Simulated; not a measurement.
# ThPb₃: crystal structure

ThPb₃ (space group Pm3̄m, No. 221), with a = 4.833 Å. Cell and atoms were relaxed with PBEsol.

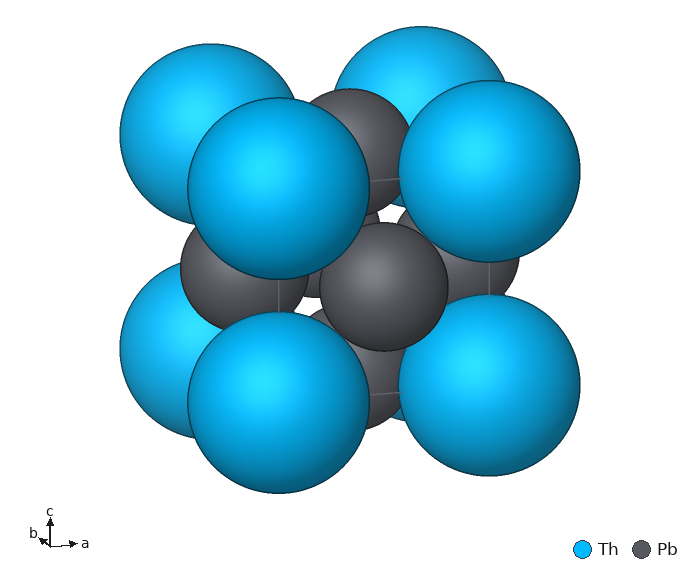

Balls are drawn so that nearest neighbours touch.

Around each Th lie twelve Pb, at the corners of a regular cuboctahedron, 3.42 Å away. Around each Pb lie four Th, in a flat square, 3.42 Å away.

The conventional cell holds 1 formula unit in 112.9 Å³, which makes a density of 12.55 g/cm³. The relaxed cell's volume is 1.6 % smaller than the measured one.

Run time: 8.9 s on 2 threads of Intel Xeon Platinum 8488C (Sapphire Rapids), shared host (cell relaxation, PBEsol, ThPb3, 4 atoms, k-mesh 7×7×7, cutoff 420 eV).
